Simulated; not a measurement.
# Atomic motion in the optical modes of NaFeAs

NaFeAs (space group P4/nmm, No. 129), with a = 3.867 Å and c = 6.890 Å. The arrows show how the atoms move in three of the vibrations at the zone centre; half a period later all arrows turn round. Modes computed with PBEsol by linear response (a plane-wave cutoff of 420 eV and 12 × 12 × 6 k-points), at the computed lattice constants.

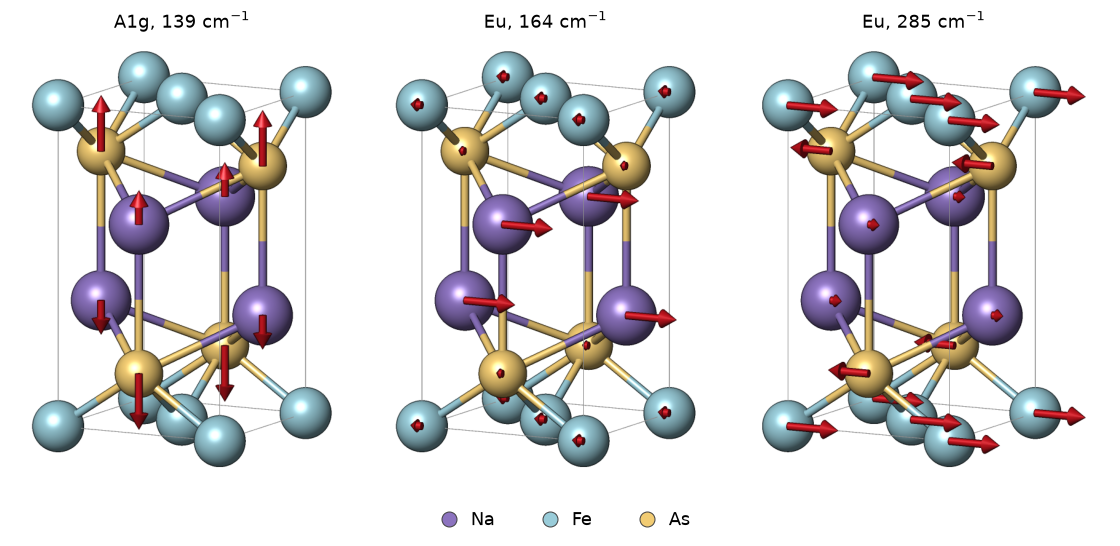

- The A1g mode at 139 cm⁻¹: only Na and As atoms move.
- The Eu mode at 164 cm⁻¹ is twofold, so the motion can also point elsewhere; in it Na has 84 % of the kinetic energy.
- The Eu mode at 285 cm⁻¹ is twofold, so the motion can also point elsewhere; in it Fe has 53 % of the kinetic energy.

The run is spin-polarised and antiferromagnetic; other magnetic orders weren't compared here.

The run (DFPT phonons, PBEsol, spin-polarised, NaFeAs, 6 atoms, k-mesh 12×12×6, cutoff 420 eV) took 25 min on 4 threads of AMD EPYC (Zen 3), shared host.
